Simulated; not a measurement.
# interstitial F in SrAl4: molecular dynamics, part 2 of 3

Purpose: to see whether the interstitial stays in its void or moves on. The start is relaxed first. Runs: 100 steps of 3 fs under a Nosé-Hoover thermostat at 600 K; 150 steps of 2 fs under a Langevin thermostat at 840 K. The host cell (I4/mmm) has 20 atoms; the extra atom is the last.

DFT LDA, plane waves, PAW, scalar-relativistic, no spin polarisation. Earlier steps stand in the parts before.

### Step 6. Frames and traces

The COD cell was measured well above room temperature, so it is larger than a cold one.

The trajectory, every 6 steps (energies from step 0); msd is the mean square displacement from the start, the centre of mass held:

```
time (fs)  T (K)  potential energy change (meV/atom)  conserved energy change (meV/atom)  msd F (Å²)  msd Al (Å²)  msd Sr (Å²)
      0.0    600                                 0.0                                0.00       0.000        0.000        0.000
     18.0    371                                28.4                                0.15       0.027        0.015        0.004
     36.0    190                                50.9                                0.19       0.066        0.036        0.014
     54.0    255                                43.3                                0.10       0.075        0.043        0.028
     72.0    267                                42.8                                0.14       0.052        0.044        0.040
     90.0    281                                42.2                                0.12       0.023        0.044        0.047
    108.0    288                                43.0                                0.15       0.008        0.044        0.046
    126.0    320                                41.0                                0.12       0.017        0.042        0.040
    144.0    299                                45.7                                0.16       0.058        0.039        0.030
    162.0    351                                41.8                                0.16       0.101        0.030        0.021
    180.0    447                                32.7                                0.14       0.096        0.021        0.017
    198.0    462                                33.7                                0.13       0.041        0.022        0.019
    216.0    376                                46.6                                0.17       0.005        0.032        0.023
    234.0    327                                54.3                                0.20       0.020        0.042        0.026
    252.0    412                                45.5                                0.12       0.065        0.045        0.028
    270.0    399                                48.9                                0.20       0.107        0.050        0.027
    288.0    454                                43.7                                0.10       0.123        0.057        0.027
    300.0    417                                49.4                                0.13       0.135        0.063        0.028
```

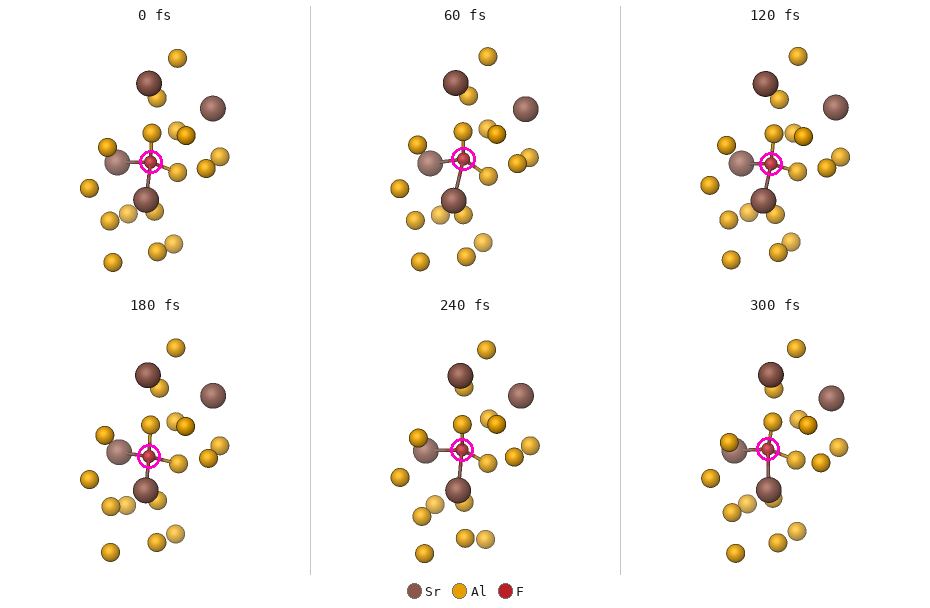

The system at six times, viewed slightly off an axis. Each atom of the cell is drawn once, at one copy chosen for all pictures, so bonds across the cell's faces may be missing. Atoms are followed across the cell's faces. Sticks are the contacts of the first frame, kept unless stretched by 40 %.

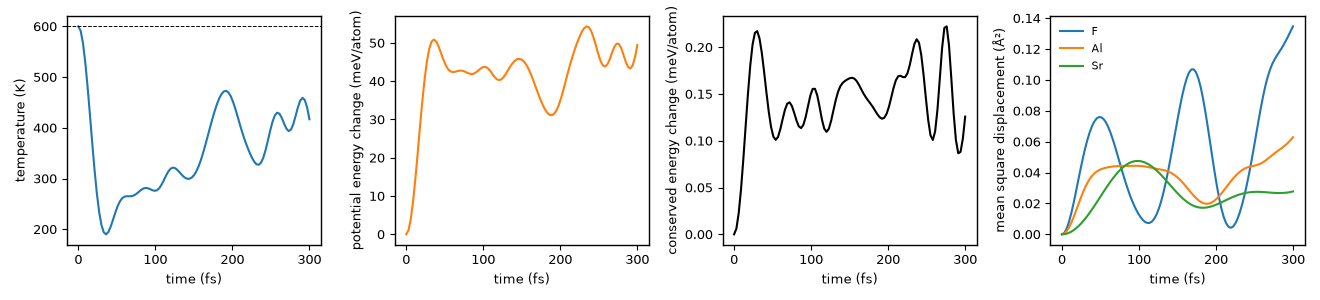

Time series of the run, each on its own scale. The dashed line is the set temperature.

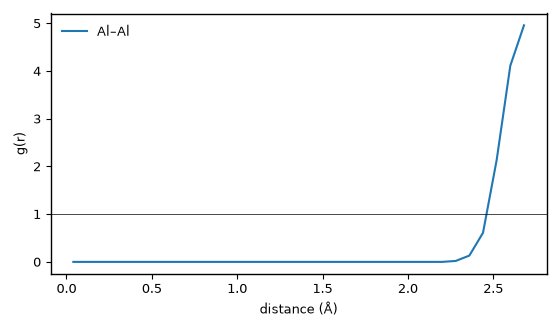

Pair distribution functions over the second half of the run, in bins of 0.08 Å, lightly smoothed, out to 2.8 Å.

### Step 7. Snapshots as a file

Positions (Å) and forces (eV/Å):

```xyz
21
Lattice="0.000 0.000 -11.206 -4.489 4.489 0.000 4.489 4.489 -11.206" Properties=species:S:1:pos:R:3:forces:R:3 pbc="T T T" time_fs=60.0 T=264 dE=0.8901
Sr   -2.057    2.271   -5.357   -0.309   -0.027   -0.214
Al   -2.005    4.633   -2.679   -0.305   -0.283   -0.143
Al   -0.052    2.036   -2.784    0.137    0.531    0.107
Al   -2.163    2.359   -1.234   -0.163    0.173   -0.545
Al   -2.361    2.202   -9.951   -0.008    0.260    0.832
Sr    0.172    4.579  -11.226   -0.584   -0.296    0.031
Al   -0.242    6.978   -8.591    0.365   -0.610    0.493
Al    2.425    4.509   -8.447   -0.082   -0.006   -0.182
Al    0.250    4.769   -6.934    0.258   -0.320   -0.131
Al    0.104    4.399  -15.456    0.081    0.364    0.156
Sr   -0.136   -0.175    0.024    0.278    0.714   -0.011
Al   -0.151    2.247   -8.493   -0.034    0.224    0.436
Al   -1.815    4.514   -8.641   -0.040   -0.159    0.009
Al   -0.222   -0.059   -6.638    0.406    0.187   -0.469
Al    0.078   -0.201   -4.035    0.003   -0.228   -0.194
Sr    2.172    2.142   -5.474    0.197    0.083   -0.013
Al    2.253    4.641  -13.925    0.035   -0.058    0.023
Al   -0.075    6.643  -13.679    0.453   -0.262   -0.973
Al    2.134    2.378  -12.525   -0.278   -0.112   -0.079
Al    2.091    2.203   -9.997   -0.328    0.017    0.437
F    -2.793    4.602   -7.074   -0.082   -0.193    0.431
21
Lattice="0.000 0.000 -11.206 -4.489 4.489 0.000 4.489 4.489 -11.206" Properties=species:S:1:pos:R:3:forces:R:3 pbc="T T T" time_fs=120.0 T=320 dE=0.8464
Sr   -2.042    2.266   -5.348   -0.255   -0.076   -0.273
Al   -2.176    4.609   -2.777    0.332    0.228   -0.251
Al   -0.009    2.225   -2.839   -0.071   -0.157    0.059
Al   -2.231    2.481   -1.314    0.147   -0.315    0.478
Al   -2.303    2.291   -9.727   -0.177   -0.401   -0.611
Sr    0.135    4.601  -11.162   -0.299   -0.039   -0.164
Al   -0.205    6.766   -8.406   -0.209    0.138   -0.212
Al    2.427    4.415   -8.535    0.087    0.158    0.069
Al    0.391    4.628   -6.942   -0.032    0.339   -0.081
Al    0.155    4.483  -15.621   -0.104   -0.586    0.547
Sr   -0.119   -0.125   -0.052    0.180    0.342    0.300
Al   -0.177    2.417   -8.116    0.112   -0.521   -0.681
Al   -1.936    4.508   -8.546    0.345    0.288    0.256
Al   -0.112    0.064   -6.835   -0.205   -0.333    0.420
Al    0.061   -0.346   -4.142   -0.435    0.784   -0.128
Sr    2.109    2.119   -5.503    0.609    0.218    0.083
Al    2.346    4.714  -13.894   -0.176   -0.311   -0.239
Al    0.112    6.395  -14.041   -0.486    0.553    0.808
Al    2.136    2.373  -12.550    0.311   -0.194    0.101
Al    1.921    2.218   -9.804    0.232   -0.121   -0.360
F    -2.685    4.415   -6.822    0.096    0.006   -0.121
21
Lattice="0.000 0.000 -11.206 -4.489 4.489 0.000 4.489 4.489 -11.206" Properties=species:S:1:pos:R:3:forces:R:3 pbc="T T T" time_fs=180.0 T=447 dE=0.6868
Sr   -2.142    2.228   -5.428   -0.074    0.075    0.186
Al   -2.186    4.602   -3.008   -0.420   -0.235    0.909
Al    0.020    2.241   -2.628    0.229   -0.037   -0.480
Al   -2.167    2.321   -1.217   -0.460    0.125   -0.321
Al   -2.380    2.228   -9.800    0.055    0.336    0.212
Sr   -0.030    4.574  -11.145    0.245   -0.265   -0.150
Al   -0.275    6.702   -8.440    0.391    0.304    0.043
Al    2.505    4.436   -8.586   -0.060   -0.130   -0.084
Al    0.529    4.575   -6.925   -0.549   -0.311    0.056
Al    0.104    4.382  -15.411   -0.149    0.370   -0.660
Sr   -0.030    0.064   -0.033   -0.105   -0.277    0.121
Al   -0.085    2.189   -8.312   -0.105    0.074    0.015
Al   -1.815    4.575   -8.387   -0.011   -0.636   -0.212
Al   -0.128   -0.091   -6.792    0.148    0.181   -0.422
Al   -0.191    0.044   -4.270    0.501   -0.382    0.902
Sr    2.260    2.161   -5.518    0.060    0.043    0.018
Al    2.151    4.515  -13.937    0.339   -0.014    0.599
Al   -0.017    6.716  -13.903    0.410   -0.025   -0.430
Al    2.326    2.207  -12.476   -0.452    0.111   -0.163
Al    1.993    2.157   -9.903    0.267    0.309    0.331
F    -2.559    4.274   -6.680   -0.261    0.382   -0.470
21
Lattice="0.000 0.000 -11.206 -4.489 4.489 0.000 4.489 4.489 -11.206" Properties=species:S:1:pos:R:3:forces:R:3 pbc="T T T" time_fs=240.0 T=341 dE=1.1164
Sr   -2.273    2.213   -5.473    0.294    0.198    0.053
Al   -2.392    4.339   -2.566    0.492    0.528   -0.971
Al    0.085    2.319   -2.616   -0.464    0.257   -0.361
Al   -2.366    2.193   -1.271    0.513   -0.505    0.217
Al   -2.446    2.333   -9.903    0.143   -0.764   -0.264
Sr   -0.121    4.459  -11.199    0.553   -0.026   -0.199
Al   -0.022    6.759   -8.413   -0.195   -0.416    0.440
Al    2.440    4.490   -8.577    0.020    0.381    0.238
Al    0.386    4.341   -6.922   -0.021    0.120   -0.004
Al   -0.061    4.691  -15.434    0.213   -0.897    0.540
Sr    0.029    0.170    0.044   -0.356   -0.553    0.030
Al   -0.106    2.052   -8.586   -0.207    0.417    0.455
Al   -1.698    4.264   -8.554   -0.108    1.028    0.473
Al   -0.088   -0.069   -6.798   -0.179    0.202    0.062
Al   -0.079    0.087   -4.088   -0.276    0.901   -0.572
Sr    2.462    2.220   -5.519   -0.533    0.026    0.101
Al    2.092    4.338  -13.695    0.223    0.215   -0.958
Al    0.048    6.978  -14.019   -0.479   -0.876    0.626
Al    2.297    2.092  -12.421    0.311    0.179   -0.029
Al    2.293    2.252   -9.829   -0.416   -0.375   -0.120
F    -2.730    4.594   -7.004    0.473   -0.039    0.245
21
Lattice="0.000 0.000 -11.206 -4.489 4.489 0.000 4.489 4.489 -11.206" Properties=species:S:1:pos:R:3:forces:R:3 pbc="T T T" time_fs=300.0 T=417 dE=1.0381
Sr   -2.340    2.280   -5.491    0.169    0.088    0.125
Al   -2.279    4.332   -2.785   -0.101    0.105    0.367
Al   -0.096    2.420   -2.666    0.709    0.072   -0.352
Al   -2.231    1.906   -1.412   -0.706    0.534    0.394
Al   -2.409    2.121   -9.948   -0.192    0.740   -0.348
Sr   -0.020    4.317  -11.316    0.040    0.323    0.091
Al    0.129    6.544   -8.101   -0.233    0.232   -0.592
Al    2.353    4.675   -8.388   -0.117   -0.570    0.134
Al    0.282    4.196   -6.740    0.039    0.466   -0.387
Al   -0.055    4.577  -15.429    0.258   -0.241    0.273
Sr   -0.016    0.067    0.148    0.102   -0.291    0.109
Al   -0.291    2.336   -8.449    0.259   -0.356   -0.212
Al   -1.815    4.527   -8.614   -0.031   -0.379    0.459
Al   -0.030    0.159   -6.862    0.059   -0.381    0.236
Al   -0.047    0.350   -4.198    0.543   -0.687   -0.310
Sr    2.509    2.278   -5.471   -0.206    0.145   -0.033
Al    2.299    4.292  -14.193   -0.505   -0.164    0.893
Al   -0.110    6.751  -13.891    0.441    0.443   -0.477
Al    2.277    2.207  -12.448   -0.404   -0.289    0.152
Al    2.222    2.273   -9.716   -0.099    0.587   -0.217
F    -2.635    4.857   -6.871   -0.025   -0.376   -0.305
```

Reading of run 1. Against a set 600 K the second half averages 400 K with a spread of 47 K (in equilibrium 21 atoms would scatter by about 110 K, over a far longer run); 44 meV/atom has gone into potential energy, and a thermostat that acts over some 200 fs has not made it up in 300 fs. The conserved energy strays from its start by at most 0.22 meV/atom, 0.5 % of the mean kinetic energy, so a step of 3 fs is short enough over this time. No atom gets farther than 0.44 Å from its start, with the drift of the whole removed, against a typical distance of 2.7 Å between sites at the start. The interstitial F21 strays up to 0.38 Å from where this run began and ends 0.38 Å from it (the host's drift taken out), so it has kept its site.

### Step 8. Run 2

150 steps of 2 fs under a Langevin thermostat at 840 K, starting from the last frame of an earlier run, with new velocities.

Contents of input.yaml:

```yaml
accuracy: low
crystal:
  lattice:
    - [0.0, 0.0, -11.2064]
    - [-4.48908, 4.48908, 0.0]
    - [4.48908, 4.48908, -11.2064]
  atoms:
    - { symbol: Sr, position: [0.49663659, 0.5146174, -0.00666052] }
    - { symbol: Al, position: [0.01978664, 0.73637564, 0.22875177] }
    - { symbol: Al, position: [-0.02103737, 0.28024031, 0.2589069] }
    - { symbol: Al, position: [0.16212666, 0.46077394, -0.03613046] }
    - { symbol: Al, position: [0.91978898, 0.50453339, -0.03208075] }
    - { symbol: Sr, position: [0.53127512, 0.48304346, 0.47852867] }
    - { symbol: Al, position: [-0.02036809, 0.71449444, 0.74326531] }
    - { symbol: Al, position: [-0.03430921, 0.25867916, 0.78279315] }
    - { symbol: Al, position: [0.10265366, 0.43597808, 0.49876952] }
    - { symbol: Al, position: [0.87305624, 0.51596271, 0.50373967] }
    - { symbol: Sr, position: [-0.01883905, 0.00926106, 0.00564429] }
    - { symbol: Al, position: [0.5261871, 0.29261952, 0.22773407] }
    - { symbol: Al, position: [0.46667607, 0.70637795, 0.30200996] }
    - { symbol: Al, position: [0.59793567, 0.02104358, 0.01435307] }
    - { symbol: Al, position: [0.34087537, 0.04416843, 0.03373225] }
    - { symbol: Sr, position: [-0.04495201, -0.02578484, 0.53316731] }
    - { symbol: Al, position: [0.53244023, 0.22199365, 0.73406944] }
    - { symbol: Al, position: [0.49987052, 0.76414971, 0.73968859] }
    - { symbol: Al, position: [0.61136622, -0.00788946, 0.49941391] }
    - { symbol: Al, position: [0.36638697, 0.00558614, 0.5006589] }
    - { symbol: F, position: [0.36555814, 0.83444425, 0.24753693] }
basis:
  ecutwfc: 420.0
kpoints:
  mp_grid: { grid: [2, 2, 2] }
hamiltonian:
  xc: lda
scf:
  occupations: { method: fermi_dirac, width: 0.05 }
  lower_state_search: "off"
md:
  timestep: 2
  n_steps: 150
  ensemble: nvt_langevin
  temperature: 840.0
  initial_velocities: maxwell_boltzmann
  seed: 399742
  friction: 0.05
```

On the command line:

```
> dft run input.yaml --threads 1 --pin off --max-ram 3072MiB --backend cpu --events-out ev --progress --plain --runs-dir out
```

The log of the run, shortened:

```text
Warning: md: disabling space-group detection — thermal motion breaks the input geometry's symmetry, so no spatial operation reduces the k-mesh or symmetrises the density; time reversal is kept, so that k and −k are solved as one point where they differ and the mesh holds both, and exact [...]
Warning: RAYON_NUM_THREADS=1 ignored (pool sized by the plan → 1); use --threads N
[...]
Pseudopotentials: kind: paw
Pseudopotential: Sr, paw, valence charge 10, recommended cutoff 420 eV (normal), Sr.paw
Pseudopotential: Al, paw, valence charge 3, recommended cutoff 420 eV (normal), Al.paw
[...]
md step    11: t =    22.00 fs  T =   777.2 K  F+E_penalty+E_count = -22780.58172410 eV  E_kin = 2.109664 eV  (6 SCF iters)
[...]
md step    22: t =    44.00 fs  T =   650.9 K  F+E_penalty+E_count = -22780.22809568 eV  E_kin = 1.766722 eV  (7 SCF iters)
[...]
md step    33: t =    66.00 fs  T =   652.4 K  F+E_penalty+E_count = -22779.94864583 eV  E_kin = 1.770817 eV  (6 SCF iters)
[...]
md step    42: t =    84.00 fs  T =   737.7 K  F+E_penalty+E_count = -22780.14324332 eV  E_kin = 2.002393 eV  (7 SCF iters)
md step    43: t =    86.00 fs  T =   663.3 K  F+E_penalty+E_count = -22780.17086003 eV  E_kin = 1.800531 eV  (7 SCF iters)
```

### Step 9. The log goes on: dynamics from the last frame of the run before

The log, continued, shortened:

```text
md step    44: t =    88.00 fs  T =   798.3 K  F+E_penalty+E_count = -22780.18673763 eV  E_kin = 2.166848 eV  (7 SCF iters)
[...]
md step    63: t =   126.00 fs  T =   738.8 K  F+E_penalty+E_count = -22779.98614068 eV  E_kin = 2.005522 eV  (7 SCF iters)
[...]
md step    82: t =   164.00 fs  T =   832.6 K  F+E_penalty+E_count = -22779.79063533 eV  E_kin = 2.260024 eV  (7 SCF iters)
[...]
  atom   4  Al     0.27533615     0.11532072     0.76242232
  atom   5  Al    -0.46921293    -0.90831036    -0.97995452
  atom   6  Sr     0.85749870    -0.09957371     0.27927714
  atom   7  Al     1.33939495    -0.60126421     0.43187833
  atom   8  Al    -1.10754516    -0.09340058     0.27295710
[...]
--- Band table (eV; the first three rows and the last of 8) ---
[...]
--- MD trajectory: 150 steps, t = 0.0 → 300.0 fs ---
  final state: T = 881.4 K   F+E_penalty+E_count = -22779.54643609 eV   E_kin = 2.392390 eV
```

Wall time 27 min (1 thread of Arm Neoverse V1, shared host); peak memory 0.82 GiB.

### Step 10. Frames and traces

One step in 8; energies are changes from step 0; msd is the mean square displacement from the start, the centre of mass held:

```
time (fs)  T (K)  potential energy change (meV/atom)  msd F (Å²)  msd Al (Å²)  msd Sr (Å²)
      0.0    800                                 0.0       0.000        0.000        0.000
     16.0    821                                13.6       0.001        0.015        0.004
     32.0    677                                35.8       0.011        0.042        0.012
     48.0    546                                42.6       0.001        0.060        0.023
     64.0    695                                54.2       0.007        0.069        0.032
     80.0    798                                46.2       0.003        0.072        0.039
     96.0    885                                45.6       0.024        0.073        0.054
    112.0    908                                48.3       0.044        0.083        0.074
    128.0    780                                54.3       0.073        0.085        0.081
    144.0    763                                59.3       0.023        0.097        0.074
    160.0    834                                59.9       0.075        0.108        0.069
    176.0    579                                64.5       0.098        0.122        0.057
    192.0    808                                41.3       0.066        0.112        0.050
    208.0    936                                38.1       0.110        0.103        0.051
    224.0    930                                43.4       0.166        0.105        0.062
    240.0    857                                63.2       0.241        0.119        0.059
    256.0    687                                74.5       0.223        0.126        0.064
    272.0   1000                                82.6       0.143        0.136        0.062
    288.0    916                                79.8       0.107        0.130        0.056
    300.0    881                                72.6       0.169        0.132        0.047
```

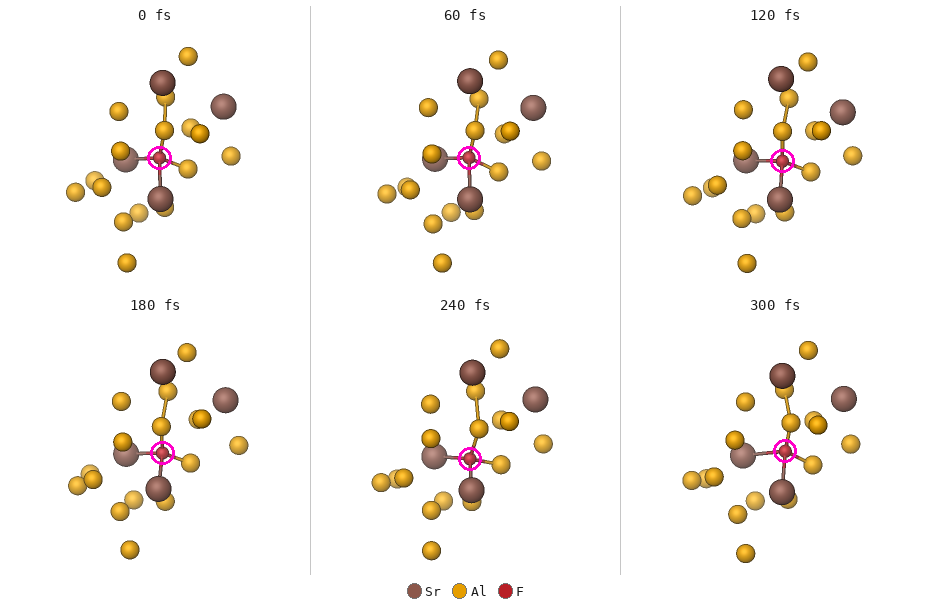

The system at six times, viewed slightly off an axis. Each atom of the cell is drawn once, at one copy chosen for all pictures, so bonds across the cell's faces may be missing. Atoms are followed across the cell's faces. Sticks are the contacts of the first frame, kept unless stretched by 40 %.

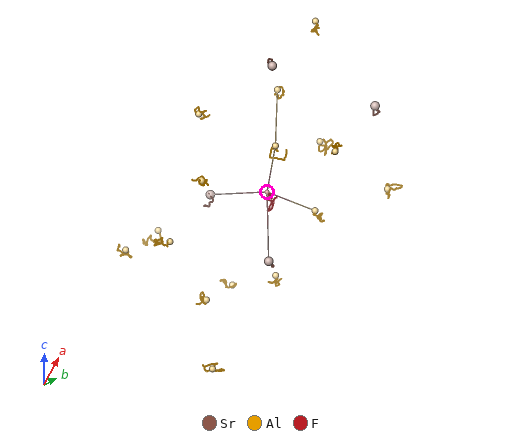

The track of every atom over the whole run, drawn from its starting place (pale balls).

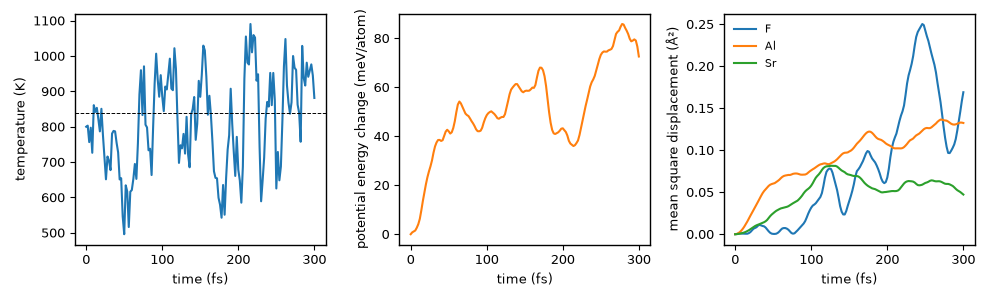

Time series of the run, each on its own scale. The dashed line is the set temperature.

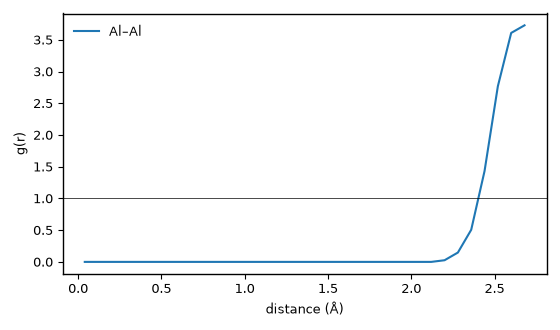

Pair distribution functions over the second half of the run, in bins of 0.08 Å, lightly smoothed, out to 2.8 Å.

(Part 2 of 3 ends here.)
